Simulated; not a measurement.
**Al3Si: single-point calculation**

- system: Al3Si, multiplicity 2
- method: ROKS BLYP-d4/6-31++G**

The geometry comes from this level: PBE0-D4/def2-TZVP. Figures and captions count atoms from 1; the log counts them from 0 in places.

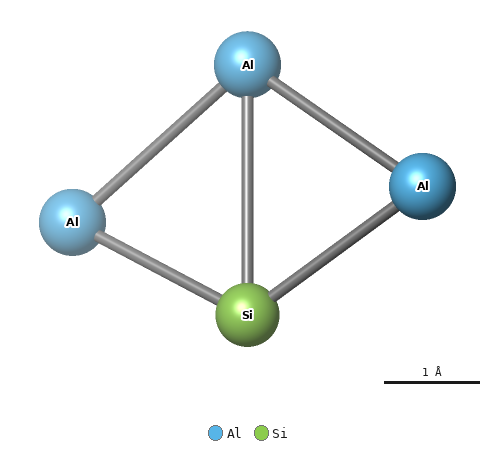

*The input geometry (ball-and-stick view, seen at a tilt). Sticks mark near contacts.*

Bond lengths as drawn: Al–Al 2.55 Å and Al–Si 2.38 to 2.69 Å.

## Summary

| quantity | value |
| --- | --- |
| outcome | converged |
| total energy | −27665.2393 eV |
| mean-field energy | −27664.8315 eV |
| dispersion energy | −0.4078 eV |
| ⟨S²⟩ | 0.750 |
| SCF solution under orbital rotations | stable |
| largest force (length of the vector) | 0.588 eV/Å |
| dipole moment | 0.45 D |
| hardware | 4 threads of Intel Xeon, 31 GiB of memory available, shared host |
| wall time | 3.3 s (CPU time 12 s) |
| peak memory | 0.34 GiB |

## Input
```yaml
crystal:
  periodic: [false, false, false]
  atoms:
    - {symbol: Al, position_ang: [-0.467302, -1.311541, -0.288214]}
    - {symbol: Al, position_ang: [0.853446, -0.611123, 1.782830]}
    - {symbol: Al, position_ang: [-0.802113, 0.755281, -1.751140]}
    - {symbol: Si, position_ang: [0.415969, 1.167373, 0.256514]}
basis:
  gaussian: {orbitals: "6-31++G**"}
magnetization: {spin_polarized: false, initial_magnetization: 1}
hamiltonian: {xc: {name: BLYP}, dispersion: d4}
scf: {lower_state_search: light}
output: {forces: true}
```

Launch command:
```bash
dft run in.yaml --threads 4 --pin off --events-out ev --progress --plain --max-ram 3916MiB
```

## The program's output
```
Functional definition: BLYP
  name "BLYP"
  cite "Becke, Phys. Rev. A 38, 3098 (1988) doi:10.1103/PhysRevA.38.3098"
  cite "Lee, Yang & Parr, Phys. Rev. B 37, 785 (1988) doi:10.1103/PhysRevB.37.785"
  parameter beta = 0.0042
  parameter a = 0.04918
  parameter b = 0.132
  parameter c = 0.2533
  parameter d = 0.349
  exchange = b88_x(beta = beta)
  correlation = lyp_c(a = a, b = b, c = c, d = d)
888 factors; their error is unknown
mean field evaluation 1: about -27657.5334 eV, gradient 3.7e1 eV
mean field evaluation 2: about -27616.1712 eV, gradient 7.7e1 eV
mean field evaluation 4: about -27662.9685 eV, gradient 1.8e1 eV
mean field evaluation 8: about -27664.9174 eV, gradient 7.6e-1 eV
mean field evaluation 16: about -27657.5334 eV, gradient 3.7e1 eV
mean field evaluation 32: about -27664.8312 eV, gradient 3.3e-6 eV
mean field evaluation 64: about -27661.7512 eV, gradient 3.7e0 eV
mean field evaluation 96: about -27659.5968 eV, gradient 2.2e1 eV
mean field -27664.83117625 eV, -1016.6637938312 hartree, gradient 3.3e-6 eV, S^2 0.750000; 8 other end points of the search recorded, 0 dependent functions left out
the calculation of the forces begins
reference -27664.83146710 eV, -1016.6638045198 hartree; 27, 26 occupied and 65, 66 virtual orbitals, 888 factors
Total energy: -27665.23930548 eV, -1016.6787923036 hartree
Atom 0 at    -0.467302    -1.311541    -0.288214 Å, force    -0.161275    -0.452617    -0.099443 eV/Å
Atom 1 at     0.853446    -0.611123     1.782830 Å, force     0.146073    -0.178709     0.336092 eV/Å
Atom 2 at    -0.802113     0.755281    -1.751140 Å, force    -0.178019     0.088866    -0.355754 eV/Å
Atom 3 at     0.415969     1.167373     0.256514 Å, force     0.193221     0.542460     0.119105 eV/Å
Dipole moment:    -0.030801    -0.086398    -0.018976 e Å
```

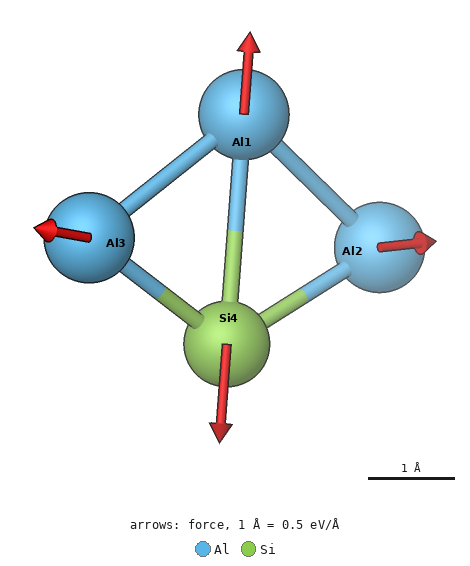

*Forces on the atoms as red arrows (ball-and-stick view, seen at a tilt; atoms are numbered from 1 in the order of the input).*

The largest act on Si4 (0.59 eV/Å); Al1 (0.49 eV/Å); Al2, Al3 (0.41 eV/Å). The geometry is not a stationary point of this energy.
